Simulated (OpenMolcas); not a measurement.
# CH3BF2: energy and gradient calculation (part 1 of 2)

System: CH3BF2, SMILES FBCF.
Method: TPSSh/6-31+G*, RKS (OpenMolcas 26.06).

The geometry comes from this level: GFN2-xTB.

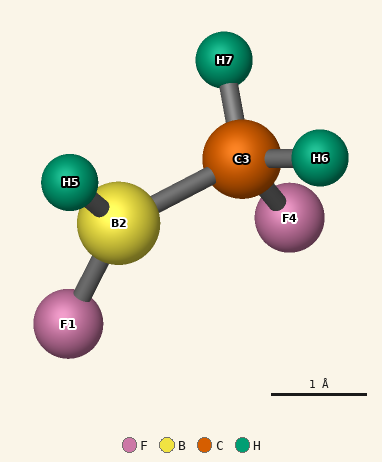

*The input geometry (ball-and-stick view, seen at a tilt; atoms are numbered from 1 in the order of the input).*

### Summary

| quantity | value |
| --- | --- |
| outcome | converged |
| total energy | −264.491064 hartree |
| basis functions | 78 |
| largest force | 1.317 eV/Å |
| HOMO | −8.11 eV |
| LUMO | −1.33 eV |
| dipole moment | 2.33 debye |
| hardware | 1 thread of Arm Neoverse V1, 24 GiB of memory available, shared host |
| wall time | 37 s |
| peak memory | 0.44 GiB |

### The input
```
* CH3BF2 Kohn-Sham DFT
&gateway
baslib
$CurrDir
coord
7
angstrom
F       -1.775990       0.011180      -0.727370
B       -0.647740       0.550620      -0.356520
C        0.515090      -0.332430       0.264610
F        0.230170      -1.679620       0.371970
H       -0.525700       1.708330      -0.494130
H        0.773530       0.005210       1.276780
H        1.430630      -0.263290      -0.335340
basis
6-31pGs
group
NoSym
&seward
gridinput
Grid=UltraFine
End of Grid
&scf
ksdft
HYB_MGGA_XC_TPSSH
thresholds
1e-10 1e-07 1e-07 1e-05
prorbitals
1 2
&alaska
```

Launch command:
```bash
export MOLCAS_MEM=1860
pymolcas test.inp > test.log
```

### What the program printed
```
--- Start Module: gateway ---

                                              &GATEWAY

                       available to each process: 1.9 GB of memory, 1 thread

 Basis Set     1 Label: F.6-31PGS
 Basis set is read from library:.
 basistype.tbl is not found

 Basis Set     2 Label: B.6-31PGS
 Basis set is read from library:.
 basistype.tbl is not found

 Basis Set     3 Label: C.6-31PGS
 Basis set is read from library:.
 basistype.tbl is not found

 Basis Set     4 Label: F.6-31PGS
 Basis set is read from library:.
 basistype.tbl is not found

 Basis Set     5 Label: H.6-31PGS
 Basis set is read from library:.
 basistype.tbl is not found

++    Symmetry information:
      ---------------------

                    Character Table for C1

                             E
                    a        1  x, y, xy, Rz, z, xz, Ry, yz, Rx, I
--

++    Basis set information:
      ----------------------

      Basis set label: F.6-31PGS.........

      Electronic valence basis set:
      ------------------
      Associated Effective Charge   9.000000 au
      Associated Actual Charge      9.000000 au
      Nuclear Model: Point charge

      Shell  nPrim  nBasis  Cartesian Spherical Contaminant
         s      11       4        X
         p       5       3        X
         d       1       1                 X

      Basis set label: B.6-31PGS.........

      Electronic valence basis set:
      ------------------
      Associated Effective Charge   5.000000 au
      Associated Actual Charge      5.000000 au
      Nuclear Model: Point charge

      Shell  nPrim  nBasis  Cartesian Spherical Contaminant
         s      11       4        X
         p       5       3        X
         d       1       1                 X

      Basis set label: C.6-31PGS.........

      Electronic valence basis set:
      ------------------
      Associated Effective Charge   6.000000 au
      Associated Actual Charge      6.000000 au
      Nuclear Model: Point charge

      Shell  nPrim  nBasis  Cartesian Spherical Contaminant
         s      11       4        X
         p       5       3        X
         d       1       1                 X

      Basis set label: F.6-31PGS.........

      Electronic valence basis set:
      ------------------
      Associated Effective Charge   9.000000 au
      Associated Actual Charge      9.000000 au
      Nuclear Model: Point charge

      Shell  nPrim  nBasis  Cartesian Spherical Contaminant
         s      11       4        X
         p       5       3        X
         d       1       1                 X

      Basis set label: H.6-31PGS.........

      Electronic valence basis set:
      ------------------
      Associated Effective Charge   1.000000 au
      Associated Actual Charge      1.000000 au
      Nuclear Model: Point charge

      Shell  nPrim  nBasis  Cartesian Spherical Contaminant
         s       4       2        X
--

++    Molecular structure info:
      -------------------------

                    ************************************************
                    **** Cartesian Coordinates / bohr, angstrom ****
                    ************************************************

     Center  Label                x              y              z                     x              y              z
        1      F1              -3.356135       0.021127      -1.374530             -1.775990       0.011180      -0.727370
        2      B2              -1.224051       1.040521      -0.673725             -0.647740       0.550620      -0.356520
        3      C3               0.973379      -0.628202       0.500040              0.515090      -0.332430       0.264610
        4      F4               0.434958      -3.174022       0.702921              0.230170      -1.679620       0.371970
        5      H5              -0.993429       3.228276      -0.933770             -0.525700       1.708330      -0.494130
        6      H6               1.461760       0.009845       2.412765              0.773530       0.005210       1.276780
        7      H7               2.703499      -0.497546      -0.633701              1.430630      -0.263290      -0.335340

                    ***************************************
                    *    InterNuclear Distances / bohr    *
                    ***************************************

               1 F1            2 B2            3 C3            4 F4            5 H5            6 H6
    1 F1       0.000000
    2 B2       2.464969        0.000000
    3 C3       4.762387        2.998510        0.000000
    4 F4       5.375609        4.733903        2.610030        0.000000
    5 H5       4.007799        2.215193        4.560325        6.760804        0.000000
    6 H6       6.128282        4.219276        2.074641        3.756980        5.252194        0.000000
    7 H7       6.126745        4.218163        2.072620        3.754512        5.257287        3.328710

               7 H7
    7 H7       0.000000

                    *******************************************
                    *    InterNuclear Distances / angstrom    *
                    *******************************************

               1 F1            2 B2            3 C3            4 F4            5 H5            6 H6
    1 F1       0.000000
    2 B2       1.304405        0.000000
    3 C3       2.520147        1.586743        0.000000
    4 F4       2.844650        2.505074        1.381169        0.000000
    5 H5       2.120836        1.172230        2.413220        3.577663        0.000000
    6 H6       3.242947        2.232745        1.097853        1.988108        2.779341        0.000000
    7 H7       3.242134        2.232156        1.096783        1.986802        2.782036        1.761478

               7 H7
    7 H7       0.000000

                    **************************************
                    *    Valence Bond Angles / degree    *
                    **************************************
                          Atom centers                 Phi
                      1 F1       2 B2       3 C3       121.00
                      1 F1       2 B2       5 H5       117.72
                      3 C3       2 B2       5 H5       121.28
                      2 B2       3 C3       4 F4       114.97
                      2 B2       3 C3       6 H6       111.24
                      2 B2       3 C3       7 H7       111.26
                      4 F4       3 C3       6 H6       106.07
                      4 F4       3 C3       7 H7       106.03
                      6 H6       3 C3       7 H7       106.76

           ***************************************************************
           *              Valence Dihedral Angles / degree               *
           ***************************************************************
                    Atom centers                       Phi1     Phi2     Theta
           1 F1       2 B2       3 C3       4 F4        121.00   114.97     0.00
           1 F1       2 B2       3 C3       6 H6        121.00   111.24  -120.57
           1 F1       2 B2       3 C3       7 H7        121.00   111.26   120.53
           5 H5       2 B2       3 C3       6 H6        121.28   111.24    59.18
           5 H5       2 B2       3 C3       7 H7        121.28   111.26   -59.72
           4 F4       3 C3       2 B2       5 H5        114.97   121.28   179.75
--

            Nuclear Potential Energy            108.58125824 au

--- Stop Module: gateway /rc=_RC_ALL_IS_WELL_ ---

--- Start Module: seward ---

                                              &SEWARD

                       available to each process: 1.9 GB of memory, 1 thread

               SEWARD will generate:
                  Multipole Moment integrals up to order  2
                  Kinetic Energy integrals
                  Nuclear Attraction integrals (point charge)
                  One-Electron Hamiltonian integrals
                  Velocity integrals
                  Orbital angular momentum around ( -0.8449  -0.8312  -0.2081 )
                  Velocity quadrupole around ( -0.8449  -0.8312  -0.2081 )
                  Two-Electron Repulsion integrals

                   Integrals are discarded if absolute value <: 1.00E-14
                   Integral cutoff threshold is set to       <: 1.00E-16

            Nuclear Potential Energy            108.58125824 au

      Basis set specifications :
      Symmetry species         a
      Basis functions           78

--- Stop Module: seward /rc=_RC_ALL_IS_WELL_ ---
--- Module seward spent 1 second ---

--- Start Module: scf ---

                                                &SCF

                       available to each process: 1.9 GB of memory, 1 thread

 ###############################################################################
 ###     Minimized-density-differences option turned off!                    ###
 ###############################################################################
++    Input section:
      --------------

      Header of the integral files:

      Cartesian coordinates in angstrom:
      -----------------------------------------------------
      No.  Label        X            Y            Z
      -----------------------------------------------------
       1   F1        -1.77599000   0.01118000  -0.72737000
       2   B2        -0.64774000   0.55062000  -0.35652000
       3   C3         0.51509000  -0.33243000   0.26461000
       4   F4         0.23017000  -1.67962000   0.37197000
       5   H5        -0.52570000   1.70833000  -0.49413000
       6   H6         0.77353000   0.00521000   1.27678000
       7   H7         1.43063000  -0.26329000  -0.33534000
      -----------------------------------------------------
      Nuclear repulsion energy =  108.58125824
--

++    Orbital specifications:
      -----------------------

      Symmetry species               1
                                     a
      Frozen orbitals                0
      Occupied orbitals             16
      Secondary orbitals            62
      Deleted orbitals               0
      Total number of orbitals      78
      Number of basis functions     78
--

      Molecular charge                           0.000

      Numerical integration parameters
      --------------------------------
      Radial quadrature type:                         MHL
      Size of radial grid:                            99
      Lebedev angular grid:                           41
      Angular grid pruned with the crowding factor:  1.00E+10
                                 and fading factor:  1.00E+01
      Screening threshold for integral computation:   1.00E-11
      Radial quadrature accuracy:                     1.00E-25
      Maximum batch size:                             128
      AO values are stored on disk
      The same grid will be used for all iterations.

      DFT functional specifications
      -----------------------------
      Using Libxc version: 6.2.2
      Please cite the following reference:
      S. Lehtola, C. Steigemann, M. J.T. Oliveira, and M. A.L. Marques.,  SoftwareX 7, 1–5 (2018) doi:10.1016/j.softx.2017.11.002

      * TPSSh

++    Optimization specifications:
      ----------------------------

      SCF Algorithm: Conventional
      D(i)-D(i-1) density differences are used
      Number of density matrices in core                 5
      Maximum number of NDDO SCF iterations            400
      Maximum number of HF SCF iterations              400
      Threshold for SCF energy change             1.00E-10
      Threshold for density matrix                1.00E-07
      Threshold for Fock matrix                   1.00E-07
      Threshold for linear dependence             1.00E-09
      Threshold at which DIIS is turned on        1.50E-01
      Maximum depth in the DIIS procedure                5
      Maximum depth in the BFGS Hessian update          30
      Threshold at which QNR/C2DIIS is turned on  7.50E-02
      Threshold for Norm(delta) (QNR/C2DIIS)      1.00E-05
      All orbitals punched on: SCFORB
--

      Input vectors read from INPORB
      Orbital file label: *Guess orbitals

++ Convergence information
                                   [...]      iterations: Energy and convergence statistics
```
